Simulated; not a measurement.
# TaMn: one candidate of a structure search

The task: take a trial cell of TaMn to zero force and stress.

Program: an electronic-structure code. Level of theory: DFT PBE, scalar-relativistic, plane waves, PAW. These are calculated values, not measurements.

## Step 1: The starting structure

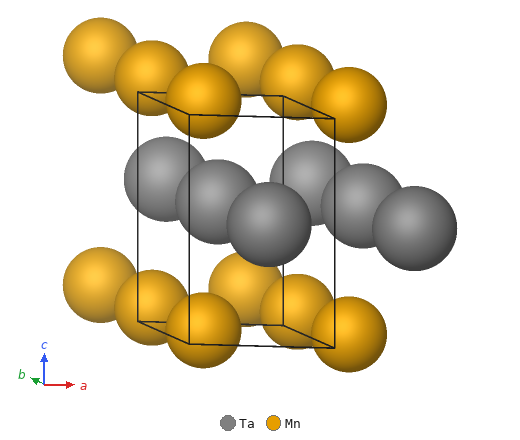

Start, viewed slightly off an axis; tantalum grey, manganese amber. 2×3×1 cells are drawn. Atoms on the faces are drawn again on the opposite ones.

Coordinates:

```cif
data_structure
_symmetry_space_group_name_H-M 'P 1'
_symmetry_Int_Tables_number 1
_cell_length_a 2.9813
_cell_length_b 2.9813
_cell_length_c 4.6964
_cell_angle_alpha 90.000
_cell_angle_beta 90.000
_cell_angle_gamma 120.000
_cell_volume 36.15
loop_
_atom_site_label
_atom_site_type_symbol
_atom_site_fract_x
_atom_site_fract_y
_atom_site_fract_z
_atom_site_occupancy
Ta1 Ta 0.66667 0.33333 0.50000 1
Mn1 Mn 0.33333 0.66667 0.00000 1
```

A structure generator made this guess: species swapped into a database cell of HfSc (P-6m2, No. 187), with Ta on the Hf sites and Mn on the Sc sites. Its size is a rough estimate.

## Step 2: Probe: one point on a coarse mesh

The input, input.yaml:

```yaml
crystal:
  lattice:
    - [2.98127239, 0.0, 0.0]
    - [-1.4906362, 2.58185763, 0.0]
    - [0.0, 0.0, 4.6963687]
  atoms:
    - { symbol: Ta, position: [0.66666667, 0.33333333, 0.5] }
    - { symbol: Mn, position: [0.33333333, 0.66666667, 0.0], spin: 4.0 }
basis:
  ecutwfc: 420
kpoints:
  mp_grid: { grid: [6, 6, 4] }
hamiltonian:
  xc: pbe
scf:
  occupations: { method: gaussian, width: 0.1 }
  lower_state_search: "off"
output:
  forces: true
  stress: true
  eigenvalues: true
  populations: true
magnetization:
  spin_polarized: true
```

Command:

```
> dft run input.yaml --threads 1 --pin off --max-ram 2560MiB --backend cpu --events-out ev --progress --plain --runs-dir out
```

What it wrote, shortened:

```text
[...]
SCF converged after 14 iterations
Magnetization: 3.2472 μB (15.6236 up, 12.3764 down)
Absolute magnetization: 3.7852 μB (∫|ρ↑−ρ↓|, with the PAW one-centre terms)
Spin contamination: 0.3443 ħ² per cell (⟨S²⟩ above its minimum at these occupations)
Per-site moments (μB) at R_I (Å): [(-0.17013347802128545, 1.2009795242070487), (3.4313427707191146, 1.2009795242070487)]
Free energy (F): -13830.227684 eV
[...]
E sigma→0 (E₀):  -13830.218267 eV
Entropy (-TS):   -0.018834 eV (-9.417 meV/atom)
Fermi energy:    15.114694 eV
[...]
--- Forces (eV/Å), atoms counted from 1 ---
  atom   1  Ta     0.00000000    -0.00000000    -0.00000000
  atom   2  Mn    -0.00000000     0.00000000     0.00000000
[...]
--- Stress (GPa, compression-positive) ---
      -13.581493       0.000000       0.000000
        0.000000     -13.581493       0.000000
        0.000000       0.000000     -10.321087
  P = ⅓ Tr σ = -12.4947 GPa (-124.947 kbar)
--- Band table (eV; the first three rows and the last of 42) ---
  k-point 0 ↑: bands = ["-65.6902", "-52.5514", "-34.4440", "-34.3626", "-34.3626", "-19.0828", "-18.6114", "-18.6114", "7.4568", "10.9384", "13.0204", "13.0204", "13.4645", "13.4645", "13.8994", "15.4047", "16.0520", "16.0520", "19.0085", "19.0085"]
[...]
--- Löwdin populations: 2 sites ---
  site symbol       q [e]    m [muB]
     0     Ta     13.1285    -0.2928
     1     Mn     14.5428     3.5641
  spilling = 0.011739 (of n_electrons = 28.000000)
```

Wall time 4.4 s (1 thread of Arm Neoverse V2, shared host); peak memory 0.3 GiB.

By site:

```
atom  moment in the atom's sphere (μB)  Löwdin electrons
 Ta1                             -0.17             13.13
 Mn2                              3.43             14.54
```

The Löwdin counts miss 0.33 of the 28 electrons, which the atomic orbitals do not span, so they are no charges.

Read-out: pressure -12.5 GPa, largest force 0.00 eV/Å, gap on this mesh none (metal). A guess like this is first relaxed loosely on the coarse mesh.

## Step 3: A loose first relaxation

Changes to input.yaml since step 2:

```diff
@@ -24 +24,6 @@
   spin_polarized: true
+relax:
+  adjacent_minimum: "off"
+  f_tol: 0.04
+  max_steps: 70
+  cell: { stress_tol: 0.4 }
```

Command:

```
> dft run input.yaml --threads 1 --pin off --max-ram 2560MiB --backend cpu --events-out ev --progress --plain --runs-dir out
```

What it wrote:

```text
Warning: RAYON_NUM_THREADS=1 ignored (pool sized by the plan → 1); use --threads N
Engine: dft, aarch64-unknown-linux-gnu
Pseudopotentials: kind: paw
Pseudopotential: Ta, paw, valence charge 13, recommended cutoff 420 eV (normal), Ta.paw
Pseudopotential: Mn, paw, valence charge 15, recommended cutoff 420 eV (normal), Mn.paw
Functional definition: PBE
  parameter kappa = 0.804
  parameter beta = 0.06672455060314922
  exchange = pbe_x(kappa = kappa, mu = beta*pi^2/3)
  correlation = pbe_c(beta = beta)
Crystal: 2 atoms, lattice volume = 36.149 Å³
Basis set: ecut = 420 eV, 687 PW (Γ), exchange–correlation on 40×40×64 points (8 copies of the dense FFT grid, shifted against one another)
Bands: 20, of which v1, the nominal top of the filled ones, is band 14 counted from 1 (13 counted from 0)
Symmetry: 12 space group operations
Space group: P-6m2 (ITA 187), of the structure as read, at distance tolerance 3.3e-5 Å
Magnetic group: BNS 187.209 (UNI 1439), of the structure as read, at distance tolerance 3.3e-5 Å
k-points: 21 of 144 (time reversal used)
Non-local potential: Ta, projectors of the file, l = 0: 3, l = 1: 2, l = 2: 2, l = 3: 1
Non-local potential: Mn, projectors of the file, l = 0: 3, l = 1: 2, l = 2: 3, l = 3: 1
PAW form: soft (Blöchl's): semilocal exchange-correlation on the pseudo side does not see the compensation charge
PAW one-centre angular grid: Ta, 590 points (default); XC on 64 Gauss nodes
PAW one-centre angular grid: Mn, 590 points (default); XC on 64 Gauss nodes
Initial density: superposition of atomic densities (chi_scale 0.1, normalization cell)
Starting moments: Σ|m| = 4 μB on 1 of 2 sites
Initial wavefunctions: pseudopotential atomic-orbital guess
Functional: x = pbe(κ = 0.804, μ = 0.2195149727645171), c = pbe(β = 0.06672455060314922)
SCF iter   1: F=—  HF=-13830.396874 eV  |F-HF|=—  |Δ(HF+E_count)|=         —  Δρ=3.50e-2 (↑2.24e-2 ↓3.50e-2)  dr2=1.27e0  dr2_m=1.06e-1  M=3.485 μB ∫|m|=3.643 μB  β_m=0.30  ethr=3.10e-3  ⟨swp⟩=4.2  Hψ=3200  notcnv=0
preconditioner: auto → none  [metal: Δε(μ)=0.015 eV  Ē_g=5.243 eV  σ=0.100 eV  W_gap=0.08  n_scr=8 (ndim 8)  ℏωp=21.4 eV  f_vac=0.000  D(μ)=3.34/eV (n_scr^D=36)  sad-step TF]
SCF iter   2: F=—  HF=-13830.279283 eV  |F-HF|=—  |Δ(HF+E_count)|=   1.18e-1  Δρ=2.69e-2 (↑2.69e-2 ↓1.63e-2)  dr2=3.24e-1  dr2_m=8.56e-2  M=3.565 μB ∫|m|=3.740 μB  β_m=0.30  ethr=3.10e-3  ⟨swp⟩=2.0  Hψ=1378  notcnv=0  defer=35
SCF iter   3: F=—  HF=-13830.222370 eV  |F-HF|=—  |Δ(HF+E_count)|=   5.69e-2  Δρ=1.61e-2 (↑1.14e-2 ↓1.61e-2)  dr2=1.27e-1  dr2_m=3.66e-2  M=3.515 μB ∫|m|=3.724 μB  β_m=0.30  ethr=1.16e-3  ⟨swp⟩=2.1  Hψ=1233  notcnv=0  defer=35
SCF iter   4: F=—  HF=-13830.213088 eV  |F-HF|=—  |Δ(HF+E_count)|=   9.28e-3  Δρ=9.24e-3 (↑6.56e-3 ↓9.24e-3)  dr2=8.58e-3  dr2_m=1.81e-2  M=3.493 μB ∫|m|=3.734 μB  β_m=0.30  ethr=4.53e-4  ⟨swp⟩=2.1  Hψ=1278  notcnv=0  defer=35
SCF iter   5: F=—  HF=-13830.218811 eV  |F-HF|=—  |Δ(HF+E_count)|=   5.72e-3  Δρ=6.05e-3 (↑6.05e-3 ↓6.00e-3)  dr2=9.79e-4  dr2_m=1.16e-2  M=3.470 μB ∫|m|=3.734 μB  β_m=0.30  ethr=3.06e-5  ⟨swp⟩=1.2  Hψ=928  notcnv=0  defer=35
Mixer restart at iter 5: flushing history
spin-set hold released at iteration 5 (the charge has settled, or the pull on large starting moments outlasts its swing): the magnetisation degrees of freedom join the quasi-Newton model from the next iteration; the mixer history was flushed
SCF iter   6: F=—  HF=-13830.221871 eV  |F-HF|=—  |Δ(HF+E_count)|=   3.06e-3  Δρ=4.90e-3 (↑4.60e-3 ↓4.90e-3)  dr2=5.32e-4  dr2_m=7.27e-3  M=3.449 μB ∫|m|=3.732 μB  β_m=0.63  ethr=3.50e-6  ⟨swp⟩=2.1  Hψ=1051  notcnv=0  defer=35
SCF iter   7: F=—  HF=-13830.236115 eV  |F-HF|=—  |Δ(HF+E_count)|=   1.42e-2  Δρ=7.77e-3 (↑7.77e-3 ↓6.67e-3)  dr2=1.22e-1  dr2_m=4.45e-4  M=3.385 μB ∫|m|=3.751 μB  β_m=0.31  ethr=1.90e-6  ⟨swp⟩=2.8  Hψ=1699  notcnv=0  defer=35  recentre
SCF iter   8: F=—  HF=-13830.226776 eV  |F-HF|=—  |Δ(HF+E_count)|=   9.34e-3  Δρ=1.41e-3 (↑1.15e-3 ↓1.41e-3)  dr2=2.39e-4  dr2_m=5.03e-4  M=3.376 μB ∫|m|=3.734 μB  β_m=0.51  ethr=1.90e-6  ⟨swp⟩=2.4  Hψ=1753  notcnv=0  defer=35
SCF iter   9: F=—  HF=-13830.227256 eV  |F-HF|=—  |Δ(HF+E_count)|=   4.80e-4  Δρ=5.29e-4 (↑5.21e-4 ↓5.29e-4)  dr2=2.94e-5  dr2_m=8.08e-5  M=3.337 μB ∫|m|=3.742 μB  β_m=0.76  ethr=8.54e-7  ⟨swp⟩=2.0  Hψ=1173  notcnv=0  defer=35
SCF iter  10: F=—  HF=-13830.227488 eV  |F-HF|=—  |Δ(HF+E_count)|=   2.31e-4  Δρ=3.63e-4 (↑3.63e-4 ↓3.06e-4)  dr2=1.21e-5  dr2_m=3.44e-5  M=3.308 μB ∫|m|=3.754 μB  β_m=0.88  ethr=1.05e-7  ⟨swp⟩=2.0  Hψ=1348  notcnv=0  defer=35
SCF iter  11: F=—  HF=-13830.227633 eV  |F-HF|=—  |Δ(HF+E_count)|=   1.45e-4  Δρ=1.89e-4 (↑1.89e-4 ↓1.71e-4)  dr2=6.65e-6  dr2_m=9.61e-6  M=3.278 μB ∫|m|=3.768 μB  β_m=0.94  ethr=4.32e-8  ⟨swp⟩=2.0  Hψ=1360  notcnv=0  defer=35
SCF iter  12: F=—  HF=-13830.227686 eV  |F-HF|=—  |Δ(HF+E_count)|=   5.31e-5  Δρ=1.23e-4 (↑1.13e-4 ↓1.23e-4)  dr2=2.54e-5  dr2_m=2.88e-6  M=3.254 μB ∫|m|=3.782 μB  β_m=0.94  ethr=2.37e-8  ⟨swp⟩=2.4  Hψ=1430  notcnv=0  defer=35
SCF iter  13: F=—  HF=-13830.227684 eV  |F-HF|=—  |Δ(HF+E_count)|=   2.32e-6  Δρ=3.93e-5 (↑3.77e-5 ↓3.93e-5)  dr2=1.65e-6  dr2_m=7.38e-8  M=3.248 μB ∫|m|=3.784 μB  β_m=0.93  ethr=2.37e-8  ⟨swp⟩=2.0  Hψ=1393  notcnv=0  defer=35
SCF iter  14: F=-13830.227684 eV  HF=-13830.227684 eV  |F-HF|=2.91e-9  |Δ(HF+E_count)|=   1.68e-7  Δρ=7.27e-6 (↑7.27e-6 ↓4.61e-6)  dr2=1.41e-8  dr2_m=7.56e-9  M=3.247 μB ∫|m|=3.785 μB  ethr=3.57e-10  ⟨swp⟩=5.6  Hψ=3527  notcnv=0
SCF 1 converged in 14 iterations: F = -13830.227684 eV  dr2 = 1.41e-8
relax step   1: F+E_penalty+E_count = -13830.22768399 eV  Δ(F+E_penalty+E_count) = +0.000e0 eV  max|allowed force component| = 9.252e-17 eV/Å  Δτ_max = 0.0000 Å  P = -12.495 GPa  Ω = 36.149 Å³  (14 SCF iters, dr2 threshold 1.00e-7 eV, accepted)
[... 22 lines left out ...]
relax step   2: F+E_penalty+E_count = -13830.41416516 eV  Δ(F+E_penalty+E_count) = -1.865e-1 eV  max|allowed force component| = 4.626e-17 eV/Å  Δτ_max = 0.0000 Å  P = +1.035 GPa  Ω = 31.631 Å³  energy of the carried Pulay correction = +1.624e-3 eV  (14 SCF iters, dr2 threshold 2.00e-7 eV, accepted)
[... 14 lines left out ...]
relax step   3: F+E_penalty+E_count = -13830.41535186 eV  Δ(F+E_penalty+E_count) = -1.187e-3 eV  max|allowed force component| = 1.943e-16 eV/Å  Δτ_max = 0.0000 Å  P = -0.050 GPa  Ω = 31.924 Å³  energy of the carried Pulay correction = +1.511e-3 eV  (10 SCF iters, dr2 threshold 2.00e-7 eV, accepted)
[... 11 lines left out ...]
relax step   4: F+E_penalty+E_count = -13830.41418702 eV  Δ(F+E_penalty+E_count) = +1.165e-3 eV  max|allowed force component| = 1.342e-16 eV/Å  Δτ_max = 0.0000 Å  P = -0.074 GPa  Ω = 31.924 Å³  stress off target by 1.23e-1 GPa  SCF on the basis re-selected at this cell (its energy is not comparable with the rows above)  (7 SCF iters)
basis re-selected at this cell: Δ(F+E_penalty+E_count) = +1.165e-3 eV, ΔP = -0.024 GPa vs the last step (what re-selecting the basis moved, of the pressure what is left beyond the Pulay correction that the steps carried, after the strain that the cell walked since its last selection, with what the two solves' SCF thresholds leave and, on support functions, any second-order correction that the steps lacked; it is no measure of the basis error at this ecutwfc). This SCF's stress stands 1.23e-1 GPa from its target on what of the cell is left free (relax.cell.stress_tol is 4.00e-1 GPa) and its largest allowed force component is 1.34e-16 eV/Å (relax.f_tol is 4.00e-2 eV/Å): within both
SCF converged after 7 iterations
Magnetization: 2.8671 μB (15.4336 up, 12.5664 down)
Absolute magnetization: 3.1780 μB (∫|ρ↑−ρ↓|, with the PAW one-centre terms)
Spin contamination: 0.2033 ħ² per cell (⟨S²⟩ above its minimum at these occupations)
Per-site moments (μB) at R_I (Å): [(-0.0799716072000287, 1.1606656717724386), (2.9256019971028984, 1.1606656717724386)]
Free energy (F): -13830.414187 eV
Harris-Foulkes:  -13830.414187 eV  (|F-HF|=3.86e-10)
Internal energy: -13830.402263 eV  (E = F + TS)
E sigma→0 (E₀):  -13830.408225 eV
Entropy (-TS):   -0.011924 eV (-5.962 meV/atom)
Fermi energy:    17.440758 eV
--- Per-component energies (eV) ---
  E_band       = -322.277926
  E_kinetic    = 668.957138
  E_local      = -2481.924890  (includes V_loc(G=0)·N_el)
  E_nonlocal   = 258.778147
  E_hartree    = 996.677281
  E_xc         = -331.534891
  E_vxc        = -348.746023  (∫ρ·V_xc dr)
  E_paw        = -9697.548806  (= ΣΔE_a)
  E_vpaw       = -412.696829  (= ΣTr[D̂ρ^β])
  E_aug_tail   = 0.000143  (compensation charges beyond the density's cutoff)
  E_ewald      = -3243.806385
  E_smearing   = -0.011924  (= −TS)
  E_closure    = -0.000000  (closes the sum)
  Σ components = -13830.414187   (vs F -13830.414187, Δ=0.00e0)
--- Forces (eV/Å), atoms counted from 1 ---
  atom   1  Ta     0.00000000    -0.00000000    -0.00000000
  atom   2  Mn    -0.00000000     0.00000000     0.00000000
  max |Σ_I F_I| component: 1.76e-16 eV/Å
--- Stress (GPa, compression-positive) ---
       -0.122972       0.000000      -0.000000
        0.000000      -0.122972      -0.000000
       -0.000000      -0.000000       0.022614
  P = ⅓ Tr σ = -0.0744 GPa (-0.744 kbar)
--- Band table (eV; the first three rows and the last of 42) ---
  k-point 0 ↑: bands = ["-63.1029", "-49.9432", "-31.8393", "-31.7605", "-31.7605", "-16.5369", "-15.8666", "-15.8666", "9.2927", "12.8499", "15.5021", "15.5021", "16.0885", "16.0885", "16.1752", "17.8147", "18.3617", "18.3617", "22.0314", "22.0314"]
  k-point 1 ↑: bands = ["-63.1029", "-49.9433", "-31.8376", "-31.7605", "-31.7605", "-16.5467", "-15.8667", "-15.8667", "9.8545", "12.6665", "15.4581", "15.4581", "15.6769", "16.0249", "16.0249", "17.1070", "18.5355", "18.5355", "22.0195", "22.0195"]
  k-point 2 ↑: bands = ["-63.1029", "-49.9435", "-31.8360", "-31.7605", "-31.7605", "-16.5564", "-15.8668", "-15.8668", "10.8915", "11.9156", "15.2021", "15.4310", "15.4310", "15.9442", "15.9442", "16.6313", "18.7239", "18.7239", "21.9890", "21.9890"]
  k-point 20 ↓: bands = ["-59.9418", "-49.8522", "-28.8587", "-28.7260", "-28.7226", "-16.7756", "-16.7713", "-16.4106", "15.1346", "15.2848", "16.0349", "16.1177", "16.7103", "17.0433", "18.9117", "19.0279", "20.0494", "21.8342", "23.3278", "26.3241"]
--- Relaxed structure (3 steps of the walk, 3 accepted, 1 SCFs on fresh bases) ---
  F+E_penalty+E_count = -13830.41418702 eV   max|allowed force component| = 1.342e-16 eV/Å   (the final SCF, on the basis selected at the relaxed cell)
  cell:  # Å, volume = 31.9237 Å³
    - [2.838788303520461, 2.748784628718628e-9, 3.942228615207182e-27]
    - [-1.419394154140748, 2.458462785440456, 3.5258577245726396e-18]
    - [-7.2946763016008046e-34, 6.413493792271189e-18, 4.574216767169023]
  atoms:
    - { symbol: Ta, position: [0.6666666666666666, 0.3333333333333332, 0.49999999999999994] }
    - { symbol: Mn, position: [0.33333333333333337, 0.6666666666666666, 9.62964972193618e-35] }
--- Löwdin populations: 2 sites ---
  site symbol       q [e]    m [muB]
     0     Ta     13.1188    -0.1722
     1     Mn     14.5995     3.0513
  spilling = 0.010060 (of n_electrons = 28.000000)
```

It took 15 s on 1 thread of Arm Neoverse V2, shared host; peak memory 0.31 GiB.

Step by step:

```
step  energy from step 1 (eV/cell)  largest force component (eV/Å)  pressure (GPa)  volume (Å³)
   1                        0.0000                          0.0000          -12.49        36.15
   2                       -0.1865                          0.0000            1.03        31.63
   3                       -0.1877                          0.0000           -0.05        31.92
   4                       -0.1865                          0.0000           -0.07        31.92
```

Step 1 is the start. Step 4 repeats the geometry before it on a plane-wave basis chosen anew for that cell, so its energy need not be comparable with the rows above.

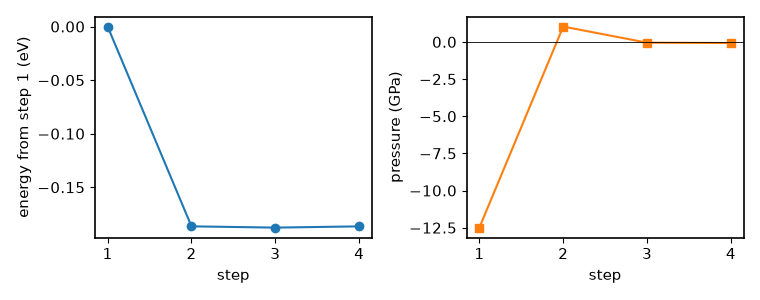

Energy and pressure along the relaxation.

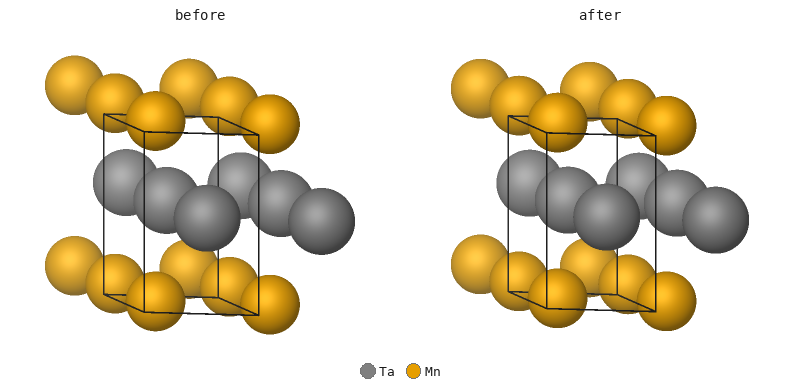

The structure before (left) and after (right) the relaxation, drawn at the same scale.

|  | before | after | change |
| --- | --- | --- | --- |
| a (Å) | 2.981 | 2.839 | -4.8 % |
| b (Å) | 2.981 | 2.839 | -4.8 % |
| c (Å) | 4.696 | 4.574 | -2.6 % |
| volume (Å³/atom) | 18.07 | 15.96 | -11.7 % |
| shortest distance (Å) | 2.911 | 2.814 | -3.4 % |
| space group (0.01 Å) | P-6m2 | P-6m2 | same |

Forces and stress were held to the start's 12 operations: a distortion of lower symmetry was not tested.

Per atom:

```
atom  moment in the atom's sphere (μB)  Löwdin electrons
 Ta1                             -0.08             13.12
 Mn2                              2.93             14.60
```

The Löwdin counts miss 0.28 of the 28 electrons, which the atomic orbitals do not span, so they are no charges.

[end of part 1 of 3]
